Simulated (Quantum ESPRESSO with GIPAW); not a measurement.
# Why O(2) and O(1) differ in the NMR of CsH₂PO₄

CsH₂PO₄ (space group P2₁/m, No. 11). The magnetic shielding tensors come from a GIPAW calculation (PBEsol, Quantum ESPRESSO), after the atoms had been relaxed with PBEsol-D3(BJ) in the given cell. The method adds up four parts: the currents of the core electrons, of the valence electrons as smooth waves, and two corrections for what these waves miss close to the nucleus, one diamagnetic and one paramagnetic.

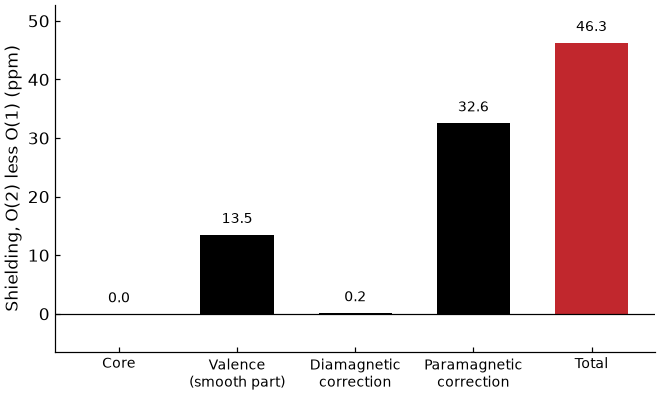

| site | neighbours | core | valence | diamagnetic corr. | paramagnetic corr. | shielding (ppm) |
| --- | --- | --- | --- | --- | --- | --- |
| O(1) | one H, one P and three Cs at 1.20 to 3.46 Å | 270.5 | 35.0 | 17.9 | −195.9 | 127.5 |
| O(3) | one P and three Cs at 1.52 to 3.39 Å | 270.5 | 38.4 | 17.8 | −188.2 | 138.5 |
| O(2) | the oxygen of a hydroxyl group | 270.5 | 48.6 | 18.0 | −163.3 | 173.8 |

O(2) is shielded by 46.3 ppm more than O(1). Most of this, 32.6 ppm, comes from the paramagnetic correction. The core part is that of the free atom and so the same on both. Paramagnetic currents need empty states that the field can mix in, so they answer to bonding far more than diamagnetic ones do.

Measured cost of this study's runs, whether or not they are used above (PBEsol, CsPH2O4, 16 atoms, k-mesh 3×2×2, cutoff 55 Ry), all on 4 MPI ranks of Arm Neoverse V2, shared host:

| program | run | wall time |
| --- | --- | --- |
| Quantum ESPRESSO's pw.x | SCF | 55 s |
| Quantum ESPRESSO's gipaw.x | NMR shieldings | 4.9 min |

Each time is that of one step. Some steps read the files of earlier runs, which need not all be listed here.

[This study's Quantum ESPRESSO runs used a patched development version (8.0dev).]
